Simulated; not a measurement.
LiLa2VO6: geometry relaxation (part 1 of 2)

The run: geometry relaxation of LiLa2VO6 (Fm-3m, 10 atoms in the cell). Method and program: DFT PBEsol, scalar-relativistic, plane waves, PAW, no spin polarisation.

The structure derives from a Materials Project entry.

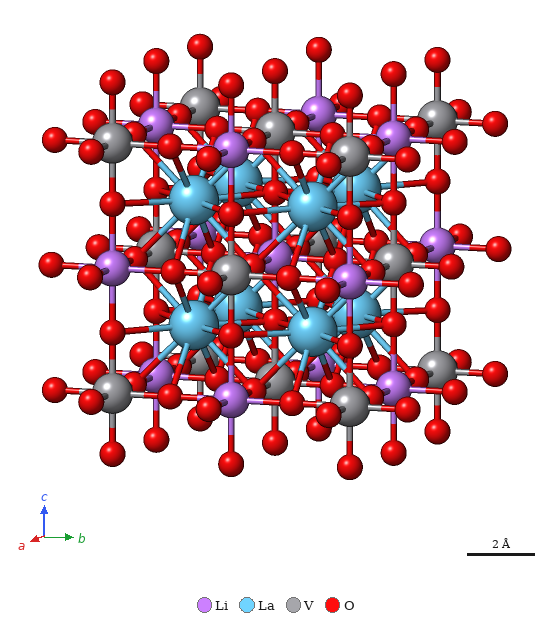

**Figure 1.** The input geometry (ball-and-stick view of the cell 4 times as large as that of the calculation, set on its symmetry axes, seen slightly off an axis; bonded neighbours outside the cell are drawn too).

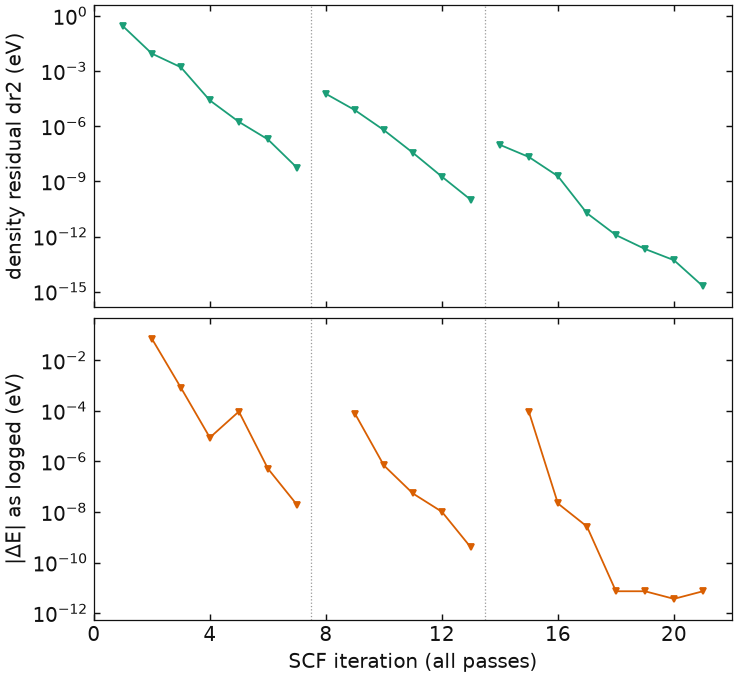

**Figure 2.** Convergence of the self-consistent field: density residual dr2 and size of the energy change against the SCF iteration. The dotted lines part the SCF passes of the relaxation: geometry steps, rejected trials and re-solves on a re-selected basis. The passes take 7, 6 and 8 iterations.

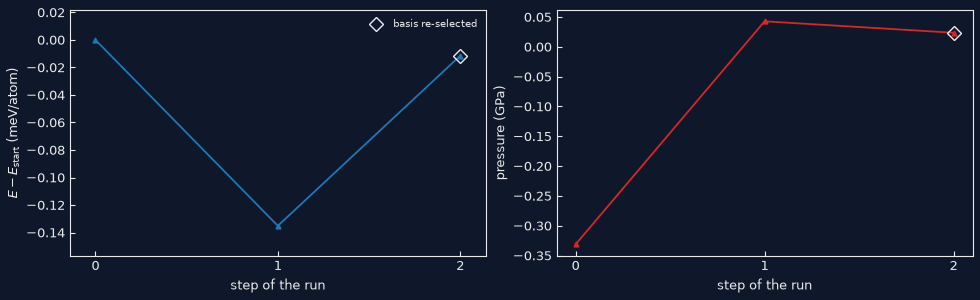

**Figure 3.** Progress of the relaxation, step by step (the first geometry is step 0 here and step 1 in the log). Over 1 geometry step the energy falls by 0.1 meV per atom. The largest force component goes from 0.0022 to 0.0013 eV/Å. Pressure: −0.33 GPa at the start and 0.02 GPa at the end. No atom moves by more than 0.005 Å relative to the cell. Cell: a = b = c 7.608 → 7.603 Å (−0.1 %). Volume −0.2 %. The space group stays Fm-3m (No. 225). A last SCF at the same geometry on a re-selected plane-wave basis shifts the energy by +0.1 meV per atom.

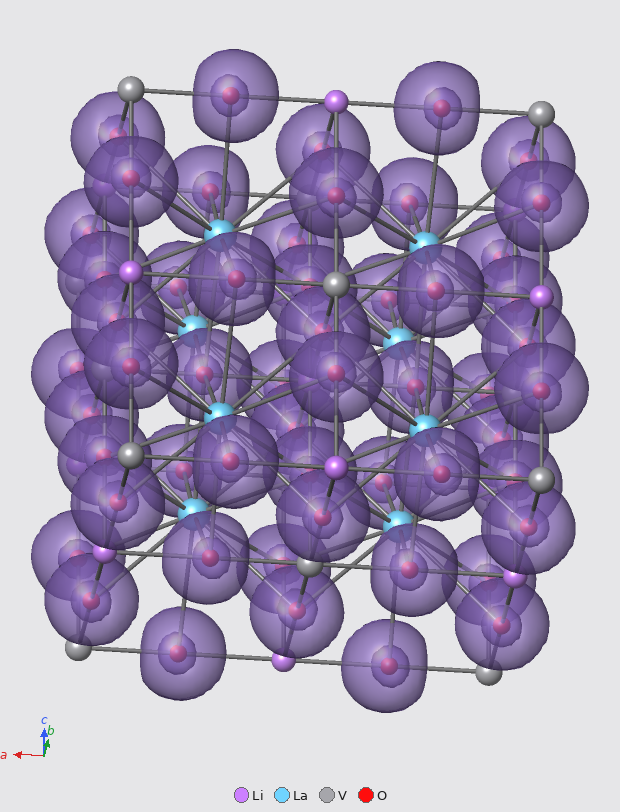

**Figure 4.** Isosurface of the electron localisation function at 0.7 (purple), seen at an oblique angle. Core shells and regions of very low density are left out. Sticks mark near contacts. The outline is the cell set on symmetry axes. Values along the shortest contacts: V–O (1.85 Å): the ELF is about 0.25 at the midpoint. Li–O (1.95 Å): the ELF is about 0.50 at the midpoint. The fields are those of the smooth PAW valence density.

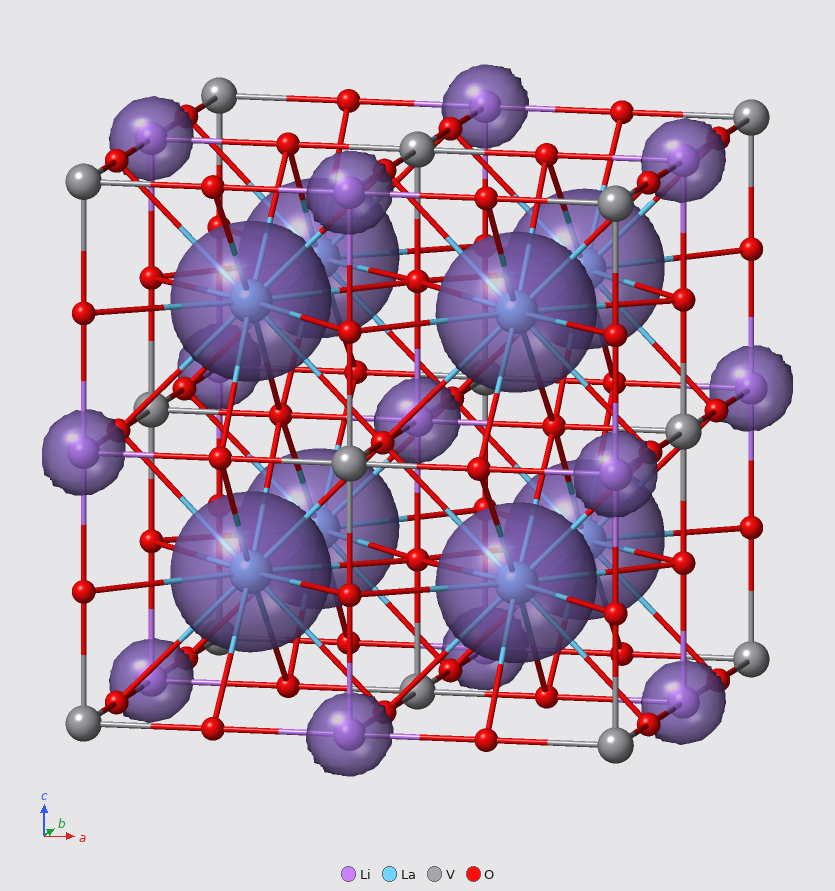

**Figure 5.** Isosurface of the valence pseudo-density at 0.5 e/Å³ (purple), seen slightly off an axis. Sticks mark near contacts. The outline is the cell set on symmetry axes. At this value the density breaks into separate islands; it holds about 80 % of the electrons treated as valence (semicore included). It is pinched off along the Li–O (1.95 Å) and La–O (2.69 Å) contacts. On the grid the lowest density along these lines, outside the cores, is 0.97 e/Å³ (V–O, 1.85 Å), 0.27 e/Å³ (Li–O, 1.95 Å) and 0.23 e/Å³ (La–O, 2.69 Å).

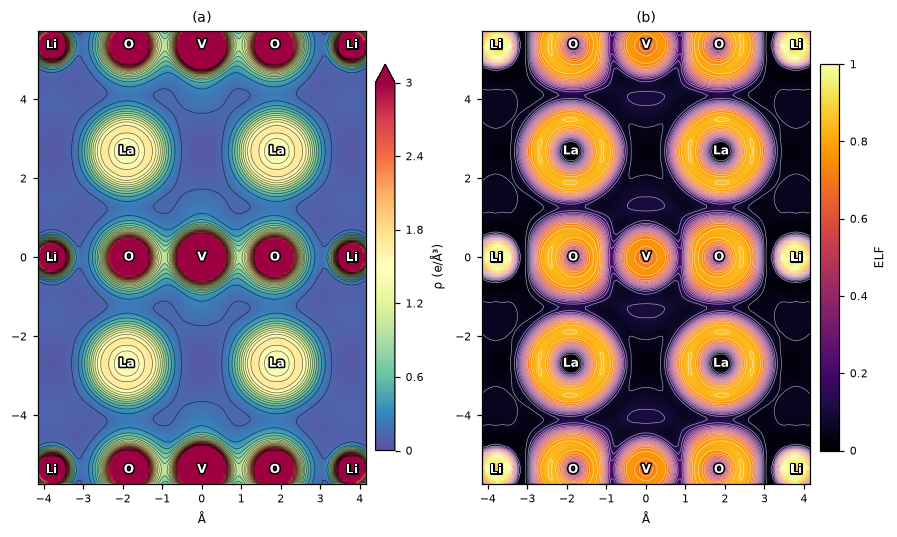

**Figure 6.** (a) valence pseudo-density; (b) electron localisation function on the (110) plane of the conventional cell. V–O (1.85 Å): ρ at the midpoint is about 0.97 e/Å³; the ELF is about 0.25 at the midpoint. Li–O (1.95 Å): the density is about 0.35 e/Å³ at the midpoint; the ELF is about 0.50 at the midpoint. La–O (2.69 Å): ρ at the midpoint is about 0.25 e/Å³; the ELF is about 0.15 at the midpoint, which marks ionic bonding with no shared pair. Away from the nuclei the density in this plane falls to 0.06 e/Å³ at its lowest. The strong features right at Li, La and V lie inside the PAW spheres (semicore, d or f shells) and say nothing about bonding.

The input and output of the run follow.

## Input
```yaml
crystal:
  lattice:
    - [0.0, 3.8041186094, 3.8041186094]
    - [3.8041186094, 0.0, 3.8041186094]
    - [3.8041186094, 3.8041186094, 0.0]
  atoms:
    - { symbol: Li, position: [0.5, 0.5, 0.5] }
    - { symbol: La, position: [0.25, 0.25, 0.25] }
    - { symbol: La, position: [0.75, 0.75, 0.75] }
    - { symbol: V, position: [0.0, 0.0, 0.0] }
    - { symbol: O, position: [0.7570827157, 0.2429172843, 0.2429172843] }
    - { symbol: O, position: [0.2429172843, 0.7570827157, 0.7570827157] }
    - { symbol: O, position: [0.2429172843, 0.7570827157, 0.2429172843] }
    - { symbol: O, position: [0.7570827157, 0.2429172843, 0.7570827157] }
    - { symbol: O, position: [0.2429172843, 0.2429172843, 0.7570827157] }
    - { symbol: O, position: [0.7570827157, 0.7570827157, 0.2429172843] }
basis:
  ecutwfc: 420
kpoints:
  mp_grid: { grid: [6, 6, 6] }
hamiltonian:
  xc: pbesol
scf:
  occupations: { method: gaussian, width: 0.02 }
output:
  forces: true
  stress: true
  eigenvalues: true
  write_density: true
  write_potential: true
  elf: true
  volumetric_format: npy
relax:
  adjacent_minimum: "off"
  f_tol: 0.005
  max_steps: 80
  cell: { stress_tol: 0.05 }
```

Launch command:
```bash
dft run input.yaml --threads 4 --pin off --max-ram 10240MiB --backend cpu --events-out ev --progress --plain --runs-dir out
```

## Output
```
Engine: dft, x86_64-unknown-linux-gnu
Pseudopotentials: kind: paw
Pseudopotential: Li, paw, valence charge 3, recommended cutoff 420 eV (normal), Li.paw
Pseudopotential: La, paw, valence charge 11, recommended cutoff 420 eV (normal), La.paw
Pseudopotential: V, paw, valence charge 13, recommended cutoff 420 eV (normal), V.paw
Pseudopotential: O, paw, valence charge 6, recommended cutoff 420 eV (normal), O.paw
Functional definition: PBEsol
  exchange = pbesol_x
  correlation = pbesol_c
Crystal: 10 atoms, lattice volume = 110.101 Å³
Basis set: ecut = 420 eV, 2109 PW (Γ), exchange–correlation on 72×72×72 points (8 copies of the dense FFT grid, shifted against one another)
Bands: 47, of which v1, the nominal top of the filled ones, is band 37 counted from 1 (36 counted from 0)
Symmetry: 48 space group operations
Space group: Fm-3m (ITA 225), of the structure as read, at distance tolerance 4.8e-5 Å
k-points: 16 of 216
Non-local potential: Li, projectors of the file, l = 0: 3, l = 1: 2, l = 2: 1
Non-local potential: La, projectors of the file, l = 0: 3, l = 1: 2, l = 2: 2, l = 3: 3
Non-local potential: V, projectors of the file, l = 0: 3, l = 1: 2, l = 2: 3, l = 3: 1
Non-local potential: O, projectors of the file, l = 0: 2, l = 1: 2, l = 2: 1
PAW form: soft (Blöchl's): semilocal exchange-correlation on the pseudo side does not see the compensation charge
PAW frozen core: La, regenerated for the run's functional, and the local potential with it (the file was generated under x = pbe(κ = 0.804, μ = 0.2195149727645171), c = pbe(β = 0.06672455060314922))
PAW frozen core: V, regenerated for the run's functional, and the local potential with it (the file was generated under x = pbe(κ = 0.804, μ = 0.2195149727645171), c = pbe(β = 0.06672455060314922))
PAW frozen core: O, regenerated for the run's functional, and the local potential with it (the file was generated under x = pbe(κ = 0.804, μ = 0.2195149727645171), c = pbe(β = 0.06672455060314922))
PAW one-centre angular grid: Li, 110 points (default); XC on 64 Gauss nodes
PAW one-centre angular grid: La, 590 points (default); XC on 64 Gauss nodes
PAW one-centre angular grid: V, 590 points (default); XC on 64 Gauss nodes
PAW one-centre angular grid: O, 110 points (default); XC on 64 Gauss nodes
Initial density: superposition of atomic densities (neutral atoms: chi_scale 0, normalization atom), corrected by the library's trained network
Initial wavefunctions: pseudopotential atomic-orbital guess
Functional: x = pbesol(κ = 0.804, μ = 0.12345679012345678), c = pbesol(β = 0.046)
SCF iter   1: F=—  HF=-18790.306917 eV  |F-HF|=—  |Δ(HF+E_count)|=         —  Δρ=1.67e-2  dr2=2.78e-1  ethr=1.77e-3  ⟨swp⟩=4.9  Hψ=2582  notcnv=0
preconditioner: auto → Resta (q_TF=auto, 2.553 Å⁻¹)  ε∞=7.2  [insulator: Δε(μ)=1.621 eV  Ē_g=11.029 eV  σ=0.020 eV  W_gap=1.00  n_scr=26 (ndim 8)  ℏωp=27.4 eV  f_vac=0.000  D(μ)=0.00/eV (n_scr^D=0)  ε∞_Penn≈7.2]
SCF iter   2: F=—  HF=-18790.234268 eV  |F-HF|=—  |Δ(HF+E_count)|=   7.26e-2  Δρ=2.57e-3  dr2=8.89e-3  ethr=3.75e-4  ⟨swp⟩=3.0  Hψ=1382  notcnv=0  defer=71
SCF iter   3: F=—  HF=-18790.233431 eV  |F-HF|=—  |Δ(HF+E_count)|=   8.37e-4  Δρ=1.29e-3  dr2=1.61e-3  ethr=1.20e-5  ⟨swp⟩=2.4  Hψ=1223  notcnv=0  defer=71
SCF iter   4: F=—  HF=-18790.233423 eV  |F-HF|=—  |Δ(HF+E_count)|=   8.80e-6  Δρ=1.79e-4  dr2=2.53e-5  ethr=2.18e-6  ⟨swp⟩=2.4  Hψ=1211  notcnv=0  defer=71
SCF iter   5: F=—  HF=-18790.233518 eV  |F-HF|=—  |Δ(HF+E_count)|=   9.49e-5  Δρ=4.20e-5  dr2=1.73e-6  ethr=3.42e-8  ⟨swp⟩=2.5  Hψ=1256  notcnv=0  defer=71
SCF iter   6: F=—  HF=-18790.233518 eV  |F-HF|=—  |Δ(HF+E_count)|=   5.23e-7  Δρ=1.23e-5  dr2=1.92e-7  ethr=2.33e-9  ⟨swp⟩=2.0  Hψ=1245  notcnv=0  defer=71
SCF iter   7: F=-18790.233518 eV  HF=-18790.233518 eV  |F-HF|=3.67e-10  |Δ(HF+E_count)|=   1.95e-8  Δρ=2.22e-6  dr2=5.59e-9  ethr=1.35e-10  ⟨swp⟩=14.9  Hψ=5304  notcnv=0
SCF 1 converged in 7 iterations: F = -18790.233518 eV  dr2 = 5.59e-9
  greatest PAW one-centre occupation: 1.000 electrons in one spin orbital (limit 2), on the Li atom at site 0 (counted from 0), in its partial waves of l = 0
relax step   1: F+E_penalty+E_count = -18790.23351809 eV  Δ(F+E_penalty+E_count) = +0.000e0 eV  max|allowed force component| = 2.188e-3 eV/Å  Δτ_max = 0.0000 Å  P = -0.331 GPa  Ω = 110.101 Å³  (7 SCF iters, dr2 threshold 1.00e-7 eV, accepted)
Crystal: 10 atoms, lattice volume = 109.853 Å³
Initial density: handed on by an earlier stage of this run
Initial wavefunctions: those handed on with the density
iter 1 solved again at ethr=8.97e-8 eV; its pass at ethr=3.10e-3 eV (dr2=6.64e-5 eV) is discarded
```

Time and hardware: the PBEsol cell relaxation behind this (10 atoms in its input) took 15 s of wall time on 4 threads of Intel Xeon at 2.5 GHz (Skylake/Cascade Lake), with a peak memory of 0.58 GiB. The host was shared with other jobs. The program was a development build.
